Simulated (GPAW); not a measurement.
## Li K ELNES/XANES of Li2MnO2 (P-3m1) from DFT

What does one-electron theory with a core hole give for the Li K edge of Li2MnO2 (P-3m1)?

Program: GPAW 26.7.0. Level of theory: X-ray absorption from dipole matrix elements to empty bands, plane-wave PAW LDA+U. Results are calculated unless marked as measured.

### Step 1. The starting structure

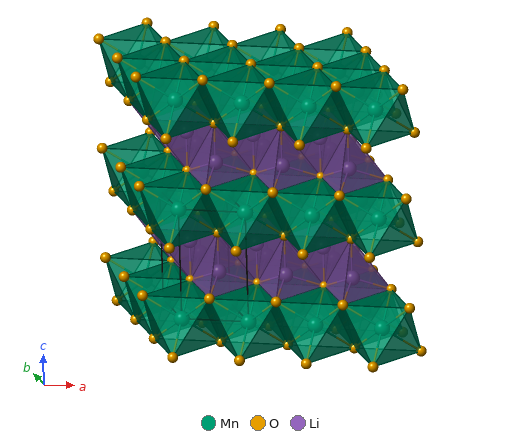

The starting structure, seen slightly off an axis (manganese teal, oxygen orange, lithium purple). 3×2×2 cells are drawn. Some periodic images of atoms are drawn too.

### Step 2. Ground state of the crystal

A plain self-consistent run shows whether there is a gap and which moments survive; both decide the set-up of the core-hole run.

The input, scf.py:

```python
import numpy as np
from ase import Atoms
from ase.parallel import parprint, paropen
from gpaw import GPAW, PW, FermiDirac, Mixer, MixerDif, setup_paths
from gpaw.test import gen
setup_paths.insert(0, '.')
gen('Li', name='nch1s', xcname='LDA', corehole=(1, 0, 0), write_xml=True)
from gpaw.mpi import world
world.barrier()

atoms = Atoms('MnO2Li2',
    cell=[[3.195, 0, 0],
     [-1.5975, 2.76695117, 0],
     [0, 0, 5.303]],
    scaled_positions=[[0, 0, 0],
     [0.66666667, 0.33333333, 0.751],
     [0.33333333, 0.66666667, 0.249],
     [0.33333333, 0.66666667, 0.609],
     [0.66666667, 0.33333333, 0.391]],
    magmoms=[4.0, 0.0, 0.0, 0.0, 0.0],
    pbc=True)
atoms.calc = calc = GPAW(legacy_gpaw=True, mode=PW(500), xc='LDA', setups={'Mn': ':d,4', 3: 'nch1s'},
    kpts={'size': (9, 9, 5), 'gamma': True}, occupations=FermiDirac(0.05),
    charge=0, mixer=MixerDif(0.05, 8, 50), maxiter=150,
    convergence={'density': 0.0001}, txt='scf.txt')
energy = atoms.get_potential_energy() + calc.get_reference_energy()
ef = calc.get_fermi_level()
out = dict(energy=energy, fermi=ef, forces=atoms.get_forces().tolist(), magmoms=atoms.get_magnetic_moments().tolist())
parprint(f'all-electron energy {energy:.4f} eV, Fermi level {ef:.4f} eV')
ev = np.array([[calc.get_eigenvalues(k, s) for k in range(len(calc.get_ibz_k_points()))] for s in range(calc.get_number_of_spins())])
out['homo'], out['lumo'], out['counts'] = ev[ev < ef].max(), ev[ev > ef].min(), sorted(set((ev < ef).sum((0, 2)).tolist()))
out['filled'] = (ev[:, 0] < ef).sum(1).tolist()
import json
with paropen('out.json', 'w') as f:
    json.dump(out, f)
```

Command:

```
$ OMP_NUM_THREADS=1 mpirun -n 4 gpaw python scf.py
```

Numbers of over 12 decimals in the logs are rounded to 6 here.

What it wrote:

```text
Input parameters:
  convergence: {density: 0.0001}
  kpts: {gamma: True,
         size: (9, 9, 5)}
  maxiter: 150
  mixer: {backend: pulay,
          beta: 0.05,
          method: difference,
          nmaxold: 8,
          weight: 50}
  mode: {ecut: 500.0,
         name: pw}
  occupations: {fixmagmom: False,
                name: fermi-dirac,
                width: 0.05}
  setups: {3: nch1s,
           Mn: :d,4}

Initialize ...

[... PAW data sets ...]

Reference energy: -35910.505711  # eV

Spin-polarized calculation.
Initial magnetic moment: 4.000000

[... convergence settings ...]
Symmetries present (total): 2
  [... symmetry matrices ...]

405 k-points: 9 x 9 x 5 Monkhorst-Pack grid
115 k-points in the irreducible part of the Brillouin zone
       k-points in crystal coordinates                weights
   0:     0.00000000    0.00000000    0.00000000          1/405
   1:     0.00000000    0.00000000    0.20000000          2/405
   2:     0.00000000    0.00000000    0.40000000          2/405
   3:     0.00000000    0.11111111   -0.40000000          2/405
   4:     0.00000000    0.11111111   -0.20000000          2/405
   5:     0.00000000    0.11111111    0.00000000          2/405
   6:     0.00000000    0.11111111    0.20000000          2/405
   7:     0.00000000    0.11111111    0.40000000          2/405
   8:     0.00000000    0.22222222   -0.40000000          2/405
   9:     0.00000000    0.22222222   -0.20000000          2/405
          ...
 114:     0.44444444    0.44444444    0.40000000          4/405

Wave functions: Plane wave expansion
  Cutoff energy: 500.000 eV
  Number of coefficients (min, max): 1180, 1204
  Pulay-stress correction: 0.000000 eV/Ang^3 (de/decut=0.000000)
  Using FFTW library
  Wavefunction extrapolation:
    Improved wavefunction reuse through dual PAW basis

Occupation numbers: Fermi-Dirac:
  width: 0.0500  # eV

Eigensolver
   Davidson(niter=2)

Densities:
  Coarse grid: 18*18*28 grid
  Fine grid: 36*36*56 grid
  Total Charge: 0.000000

Density mixing:
  Method: difference
  Backend: pulay
  Linear mixing parameter: 0.05
  old densities: 8
  Width of damping distribution: 1.1
  Damping of long wavelength oscillations: 50

[... Hamiltonian set-up ...]
Number of atoms: 5
Number of atomic orbitals: 29
Number of bands in calculation: 24
Number of valence electrons: 29
Bands to converge: occupied

... initialized

Initializing position-dependent things.

Density initialized from atomic densities
Creating initial wave functions:
  24 bands from LCAO basis set

         Li O

         O  Li

       Mn

Atomic positions and initial magnetic moments

Positions:
   0 Mn     0.000000    0.000000    0.000000    ( 0.0000,  0.0000,  4.0000)
   1 O      1.597500    0.922317    3.982553    ( 0.0000,  0.0000,  0.0000)
   2 O     -0.000000    1.844634    1.320447    ( 0.0000,  0.0000,  0.0000)
   3 Li    -0.000000    1.844634    3.229527    ( 0.0000,  0.0000,  0.0000)
   4 Li     1.597500    0.922317    2.073473    ( 0.0000,  0.0000,  0.0000)

Unit cell:
           periodic     x           y           z      points  spacing
  1. axis:    yes    3.195000    0.000000    0.000000    18     0.1537
  2. axis:    yes   -1.597500    2.766951    0.000000    18     0.1537
  3. axis:    yes    0.000000    0.000000    5.303000    28     0.1894

  Lengths:   3.195000   3.195000   5.303000
  Angles:   90.000000  90.000000 120.000000

Effective grid spacing dv^(1/3) = 0.1729

iter:   1   -34.888230                   +4.0168
iter:   2   -34.723467   -0.88  -0.98    +4.7050
iter:   3   -33.242990   -0.84  -1.02    +4.9486
iter:   4   -33.171023   -2.34  -1.32    +4.9347
iter:   5   -33.255888   -1.86  -1.42    +4.9742
iter:   6   -33.175976   -2.21  -1.83    +4.9846
iter:   7   -33.120513   -2.83  -1.86    +4.9963
iter:   8   -33.107226   -3.17  -2.18    +4.9984
iter:   9   -33.108253c  -3.92  -2.87    +4.9997
iter:  10   -33.107374c  -4.81  -2.80    +5.0002
iter:  11   -33.107283c  -5.12  -3.28    +5.0000
iter:  12   -33.107272c  -6.68  -3.88    +5.0000
iter:  13   -33.107272c  -6.49  -4.19c   +5.0000
iter:  14   -33.107271c  -7.68c -4.13c   +5.0000

Converged after 14 iterations.

Dipole moment: (0.000859, -0.000496, -0.000278) |e|*Ang

Total magnetic moment: (0.000000, 0.000000, 4.999998)
Local magnetic moments:
   0 Mn ( 0.000000,  0.000000,  4.480779)
   1 O  ( 0.000000,  0.000000,  0.067789)
   2 O  ( 0.000000,  0.000000,  0.067937)
   3 Li ( 0.000000,  0.000000,  0.007790)
   4 Li ( 0.000000,  0.000000,  0.005652)

Energy contributions relative to reference atoms: (reference = -35910.505711)

Kinetic:        +37.302907
Potential:      -30.782934
External:        +0.000000
XC:             -39.721212
Entropy (-ST):   -0.000000
Local:           +0.093969
SIC:             +0.000000
--------------------------
Free energy:    -33.107271
Extrapolated:   -33.107271

Spin contamination: 0.000067 electrons
Showing only first 2 kpts
                      Up                     Down
 Kpt  Band  Eigenvalues  Occupancy  Eigenvalues  Occupancy
  0    12      2.31130    1.00000      7.11998    0.00000
  0    13      2.52740    1.00000      8.54791    0.00000
  0    14      2.52742    1.00000      8.85484    0.00000
  0    15      3.76349    1.00000      8.85484    0.00000

  1    12      2.08132    1.00000      7.48250    0.00000
  1    13      2.43252    1.00000      8.60019    0.00000
  1    14      2.43254    1.00000      8.83737    0.00000
  1    15      3.85684    1.00000      8.83737    0.00000

Fermi level: 5.19333

Gap: 2.518 eV
Transition (v -> c):
  (s=0, k=2, n=16, [0.00, 0.00, 0.40]) -> (s=0, k=0, n=17, [0.00, 0.00, 0.00])
Direct/indirect transitions are different
Direct gap: 2.745 eV
Transition at: (s=0, k=0, n=16, [0.00, 0.00, 0.00])

Forces in eV/Ang:
  0 Mn    0.00000    0.00000   -0.00822
  1 O     0.00000   -0.00001    0.11305
  2 O     0.00000    0.00000   -0.09674
  3 Li    0.00000    0.00000    0.87597
  4 Li    0.00000   -0.00000   -0.88385
Scalar-relativistic atomic LDA calculation for Li (Lithium, Z=3)
Core hole in 1s state (1s occupation: 2.0)
300 radial gridpoints.
|------------------------------------------------|
|------------------------------------------------|
[... the atom generator's iteration count ...]

Energy contributions:
-------------------------
Kinetic:       +7.239206
XC:            -1.652020
Potential:    -12.922674
-------------------------
Total:         -7.335488

state      eigenvalue         ekin         rmax
-----------------------------------------------
1s^2.0 :    -1.878344     3.502985        0.365
2s^1.0 :    -0.105610     0.233235        3.124
2p^0.0 :    -0.041382     0.137004        3.898
-----------------------------------------------
(units: Bohr and Hartree)

Generating PAW setup
Kinetic energy of the core from tauc = 7.006868
Cutoffs:
rc(s)=2.000
rc(p)=2.000
rc(d)=2.000
rc(vbar)=1.800
rc(comp)=2.000
rc(nct)=2.000

Kinetic energy of the core states: 7.005971
Charge: 0.0
Core electrons: 2.0
Valence electrons: 1.0
Pseudo-core charge: 0.168869
Shape function alpha=2.500
Pseudo-electron charge 1.164086
state    eigenvalue         norm
--------------------------------
2s(1) :    -0.105610     0.995217
*s    :     0.894390
2p(0) :    -0.041382     0.995581
*p    :     0.958618
*d    :     0.000000
--------------------------------

Diagonalizing with gridspacing h=0.050

state   all-electron     PAW
-------------------------------
2s:      -0.105610    -0.105589
2p:      -0.041382    -0.041286
*d:                    0.026692
*f:                    0.061621
-------------------------------
all-electron energy -35943.6130 eV, Fermi level 5.1933 eV
```

It took 45 s on 4 MPI ranks of Arm Neoverse V1, shared host; peak memory 0.26 GiB; 3 min of CPU time.

The mesh shows a gap of 2.52 eV, so the hole is first treated in a charged cell, without the excited electron.

Site moments (μB): 4.48, 0.07, 0.07, 0.01, 0.01.

### Step 3. Spectrum without a core hole, Li atom 4

Without a hole the spectrum is the empty density of states of the right symmetry on the absorber, weighted by matrix elements. It needs only the small cell and serves as the baseline. The data set with a hole of occupation 0 only carries the core orbital.

The absorber has 1 O at 1.91 Å and 3 O at 1.99 Å (distorted tetrahedral, site symmetry 3m).

The input, xas.py:

```python
import numpy as np
from ase import Atoms
from ase.parallel import parprint, paropen
from gpaw import GPAW, PW, FermiDirac, Mixer, MixerDif, setup_paths
from gpaw.test import gen
setup_paths.insert(0, '.')
gen('Li', name='nch1s', xcname='LDA', corehole=(1, 0, 0), write_xml=True)
from gpaw.mpi import world
world.barrier()

atoms = Atoms('MnO2Li2',
    cell=[[3.195, 0, 0],
     [-1.5975, 2.76695117, 0],
     [0, 0, 5.303]],
    scaled_positions=[[0, 0, 0],
     [0.66666667, 0.33333333, 0.751],
     [0.33333333, 0.66666667, 0.249],
     [0.33333333, 0.66666667, 0.609],
     [0.66666667, 0.33333333, 0.391]],
    magmoms=[4.0, 0.0, 0.0, 0.0, 0.0],
    pbc=True)
atoms.calc = calc = GPAW(legacy_gpaw=True, mode=PW(500), xc='LDA', setups={'Mn': ':d,4', 3: 'nch1s'},
    kpts={'size': (9, 9, 5), 'gamma': True}, occupations=FermiDirac(0.02),
    charge=0, mixer=MixerDif(0.05, 8, 50), maxiter=150,
    convergence={'density': 0.0001}, txt='scf.txt')
energy = atoms.get_potential_energy() + calc.get_reference_energy()
ef = calc.get_fermi_level()
out = dict(energy=energy, fermi=ef, forces=atoms.get_forces().tolist(), magmoms=atoms.get_magnetic_moments().tolist())
parprint(f'all-electron energy {energy:.4f} eV, Fermi level {ef:.4f} eV')
ev = np.array([[calc.get_eigenvalues(k, s) for k in range(len(calc.get_ibz_k_points()))] for s in range(calc.get_number_of_spins())])
out['homo'], out['lumo'], out['counts'] = ev[ev < ef].max(), ev[ev > ef].min(), sorted(set((ev < ef).sum((0, 2)).tolist()))
out['filled'] = (ev[:, 0] < ef).sum(1).tolist()

from ase.units import Ha
from gpaw.xas import dipole_matrix_elements
nb = int(calc.get_number_of_electrons() / 2) + 36
top = nb
nscf = calc.fixed_density(kpts={'size': (5, 5, 3), 'gamma': True},
    convergence={'eigenstates': 1.0}, txt='nscf.txt')
nscf.diagonalize_full_hamiltonian(nbands=nb)
cell = atoms.cell.array
ops = [cell.T @ U.T @ np.linalg.inv(cell.T) for U in nscf.wfs.kd.symmetry.op_scc]
filled = [17, 12]  # bands filled in the ground state, by spin
E = np.arange(-25, 34, 0.1)
fwhm = np.interp(E, [4, 25], [0.9, 3.5])
Y, X, zero, highest = 0, 0, 1e9, 1e9
for spin in range(nscf.get_number_of_spins()):
    wfs = nscf.wfs
    A = dipole_matrix_elements(wfs.setups[3])
    eps = np.zeros((wfs.kd.nibzkpts, nb))
    d = np.zeros((3, A.shape[1], wfs.kd.nibzkpts, nb), complex)
    for kpt in wfs.kpt_u:
        if kpt.s == spin and 3 in kpt.P_ani:
            eps[kpt.k] = kpt.eps_n * Ha
            d[:, :, kpt.k] = (kpt.weight * wfs.nspins / 2) ** 0.5 * np.inner(A, kpt.P_ani[3])
    world.sum(eps)
    world.sum(d)
    T = np.einsum('amkn,bmkn->abkn', d, d.conj()).real
    T = sum(np.einsum('ai,ijkn,bj->abkn', R, T, R) for R in ops) / len(ops)
    empty = np.ones_like(eps, bool) & (np.arange(nb) >= filled[spin])
    zero, highest = min(zero, eps[empty].min()), min(highest, eps[:, top - 1].min())
    lines = [(eps, T, empty)] if spin == 0 else lines + [(eps, T, empty)]
for eps, T, empty in lines:
    f = np.einsum('aakn->akn', T).reshape(3, -1)
    x = eps.ravel() - zero
    w = np.interp(x, E, fwhm) / 2.35482
    g = np.exp(-0.5 * ((E[:, None] - x) / w) ** 2) / (w * (2 * np.pi) ** 0.5)
    Y = Y + (f * empty.ravel()) @ g.T
    X = X + (f * ~empty.ravel()) @ g.T
out.update(E=E.round(2).tolist(), xas=Y.tolist(), xes=X.tolist(), zero=zero, valid=highest - zero, nk=len(eps), nb=nb)
for i in range(0, len(E), 10):
    parprint(f'{E[i]:7.2f}', *(f'{v:10.3e}' for v in Y[:, i]))
import json
with paropen('out.json', 'w') as f:
    json.dump(out, f)
```

Command:

```
$ OMP_NUM_THREADS=1 mpirun -n 4 gpaw python xas.py
```

What it wrote:

```text
Input parameters:
  convergence: {density: 0.0001}
  kpts: {gamma: True,
         size: (9, 9, 5)}
  maxiter: 150
  mixer: {backend: pulay,
          beta: 0.05,
          method: difference,
          nmaxold: 8,
          weight: 50}
  mode: {ecut: 500.0,
         name: pw}
  occupations: {fixmagmom: False,
                name: fermi-dirac,
                width: 0.02}
  setups: {3: nch1s,
           Mn: :d,4}

[...]
2s:      -0.105610    -0.105589
2p:      -0.041382    -0.041286
*d:                    0.026692
*f:                    0.061621
-------------------------------
all-electron energy -35943.6130 eV, Fermi level 5.0996 eV
 -25.00 9.236e-251 9.236e-251 1.503e-250
 -24.00 5.523e-241 5.523e-241 8.909e-241
 -23.00 2.107e-231 2.107e-231 3.361e-231
 -22.00 5.131e-222 5.131e-222 8.080e-222
[...]
32.00  2.578e-03  2.578e-03  2.520e-03
  33.00  2.264e-03  2.264e-03  2.334e-03
[key lines of the parts left out:]
Converged after 14 iterations.
Dipole moment: (0.000859, -0.000496, -0.000278) |e|*Ang
Free energy:    -33.107271
Fermi level: 5.09957
```

Wall time 1.8 min (4 MPI ranks); peak memory 0.45 GiB; 7.2 min of CPU time.

The Li K spectrum, Li atom 4, no core hole (energy from the lowest empty level; intensity scaled to a mean of 1 over the first 20 eV; polarised curves are means over the symmetry-equivalent atoms):

```
E (eV)  isotropic  ε ⊥ c  ε ∥ c
  -2.0       0.00   0.00   0.00
  -0.5       0.00   0.00   0.00
   1.0       0.09   0.08   0.12
   2.5       0.43   0.45   0.38
   4.0       0.53   0.67   0.26
   5.5       0.45   0.41   0.53
   7.0       0.63   0.42   1.05
   8.5       2.26   2.82   1.13
  10.0       1.87   2.30   1.00
  11.5       0.85   0.73   1.09
  13.0       1.22   0.66   2.33
  14.5       1.26   0.99   1.82
  16.0       1.44   1.53   1.26
  17.5       1.20   1.14   1.30
  19.0       0.89   0.89   0.90
  20.5       0.85   0.91   0.74
  22.0       0.91   0.92   0.87
  23.5       0.87   0.85   0.90
  25.0       0.76   0.74   0.78
  26.5       0.64   0.66   0.62
  28.0       0.57   0.60   0.51
  29.5       0.47   0.50   0.41
  31.0       0.38   0.39   0.35
```

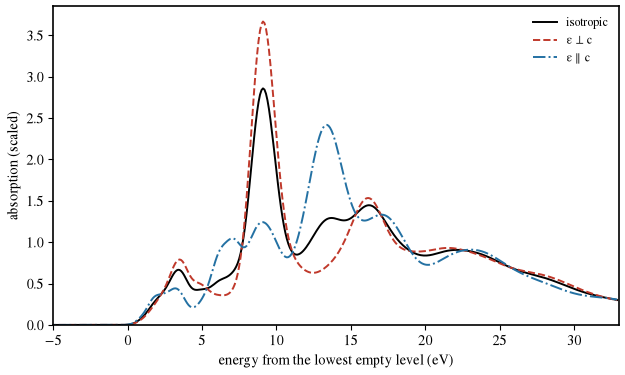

The Li K edge, Li atom 4, no core hole: main maxima at 9.1, 16.2 and 22.1 eV.

Main maxima below 24 eV (height): 3.4 eV (0.67), 9.1 eV (2.86), 16.2 eV (1.45) and 22.1 eV (0.91). A K edge sees empty p states on the absorber.

The same matrix elements for filled bands give the Li K emission of Li atom 4 (ground-state approximation; energy from the lowest empty level, largest value 1):

```
E (eV)  emission
 -24.0      0.00
 -22.5      0.00
 -21.0      0.00
 -19.5      0.23
 -18.0      0.01
 -16.5      0.00
 -15.0      0.00
 -13.5      0.00
 -12.0      0.00
 -10.5      0.00
  -9.0      0.00
  -7.5      0.35
  -6.0      0.58
  -4.5      0.72
  -3.0      0.32
  -1.5      0.00
   0.0      0.00
   1.5      0.00
   3.0      0.00
```

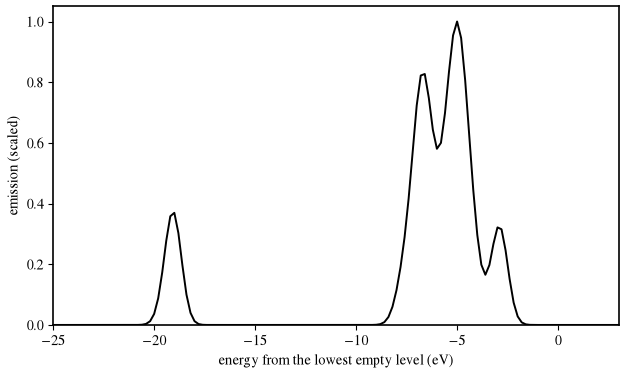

X-ray emission from the filled bands.

Emission maxima: -19.0 eV (0.37), -6.6 eV (0.83), -5.0 eV (1.00) and -3.0 eV (0.32).

### Step 4. Reference energy of the supercell

The photon energy needs a difference of total energies, so the cell and mesh of the coming hole run are first run without a hole.

scf.py, as its differences from that of step 2:

```diff
@@ -10,15 +10,30 @@
 
-atoms = Atoms('MnO2Li2',
-    cell=[[3.195, 0, 0],
-     [-1.5975, 2.76695117, 0],
-     [0, 0, 5.303]],
+atoms = Atoms('Mn4O8Li8',
+    cell=[[-1.5975, -2.76695117, -5.303],
+     [1.5975, 2.76695117, -5.303],
+     [6.39, 0, 0]],
     scaled_positions=[[0, 0, 0],
-     [0.66666667, 0.33333333, 0.751],
-     [0.33333333, 0.66666667, 0.249],
-     [0.33333333, 0.66666667, 0.609],
-     [0.66666667, 0.33333333, 0.391]],
-    magmoms=[4.0, 0.0, 0.0, 0.0, 0.0],
+     [0.5, 0.5, 0],
+     [0, 0, 0.5],
+     [0.5, 0.5, 0.5],
+     [0.45783333, 0.79116667, 0.16666667],
+     [0.95783333, 0.29116667, 0.16666667],
+     [0.45783333, 0.79116667, 0.66666667],
+     [0.95783333, 0.29116667, 0.66666667],
+     [0.54216667, 0.20883333, 0.83333333],
+     [0.04216667, 0.70883333, 0.83333333],
+     [0.54216667, 0.20883333, 0.33333333],
+     [0.04216667, 0.70883333, 0.33333333],
+     [0.36216667, 0.02883333, 0.83333333],
+     [0.86216667, 0.52883333, 0.83333333],
+     [0.36216667, 0.02883333, 0.33333333],
+     [0.86216667, 0.52883333, 0.33333333],
+     [0.63783333, 0.97116667, 0.16666667],
+     [0.13783333, 0.47116667, 0.16666667],
+     [0.63783333, 0.97116667, 0.66666667],
+     [0.13783333, 0.47116667, 0.66666667]],
+    magmoms=[4.0, 4.0, 4.0, 4.0, 0.0, 0.0, 0.0, 0.0, 0.0, 0.0, 0.0, 0.0, 0.0, 0.0, 0.0, 0.0, 0.0, 0.0, 0.0, 0.0],
     pbc=True)
-atoms.calc = calc = GPAW(legacy_gpaw=True, mode=PW(500), xc='LDA', setups={'Mn': ':d,4', 3: 'nch1s'},
-    kpts={'size': (9, 9, 5), 'gamma': True}, occupations=FermiDirac(0.05),
+atoms.calc = calc = GPAW(legacy_gpaw=True, mode=PW(500), xc='LDA', setups={'Mn': ':d,4', 12: 'nch1s'},
+    kpts={'size': (3, 3, 3), 'gamma': True}, occupations=FermiDirac(0.02),
     charge=0, mixer=MixerDif(0.05, 8, 50), maxiter=150,
```

Command:

```
$ OMP_NUM_THREADS=1 mpirun -n 4 gpaw python scf.py
```

What it wrote:

```text
Input parameters:
  convergence: {density: 0.0001}
  kpts: {gamma: True,
         size: (3, 3, 3)}
  maxiter: 150
  mixer: {backend: pulay,
          beta: 0.05,
          method: difference,
          nmaxold: 8,
          weight: 50}
  mode: {ecut: 500.0,
         name: pw}
  occupations: {fixmagmom: False,
                name: fermi-dirac,
                width: 0.02}
  setups: {12: nch1s,
           Mn: :d,4}

[...]
2s(1) :    -0.105610     0.995217
*s    :     0.894390
2p(0) :    -0.041382     0.995581
*p    :     0.958618
*d    :     0.000000
--------------------------------

Diagonalizing with gridspacing h=0.050

state   all-electron     PAW
-------------------------------
2s:      -0.105610    -0.105589
2p:      -0.041382    -0.041286
*d:                    0.026692
*f:                    0.061621
-------------------------------
all-electron energy -143774.1904 eV, Fermi level 5.0985 eV
[key lines of the parts left out:]
Converged after 18 iterations.
Dipole moment: (-0.003943, -0.002501, -0.000416) |e|*Ang
Free energy:   -132.167579
Fermi level: 5.09849
```

Run time: 2 min. Hardware: 4 MPI ranks; peak memory 0.5 GiB; 7.8 min of CPU time.

Reference energy: -143774.190 eV with the cores included.

[end of part 1 of 3]

[Banner, clock and machine lines of the logs are left out without a mark of their own.]

[Logs are printed without paths, hosts, clocks, repeated set-up lines and the standing remarks that a program may print on its own settings, such as how far it seeks lower states.]

[Hosts, paths, dates, database ids (printed as entryN), source tags and the programs' standing remarks are cut or masked in the printed files.]

[Lists of maxima count a maximum above −3 eV only where it reaches 4 % of the highest in the window and stands out from its surroundings by 2 % of it (1.5 % where it reaches 55 %); shoulders and weaker maxima are passed over, and of the rest the first, up to two pre-edge ones and the few strongest are named.]
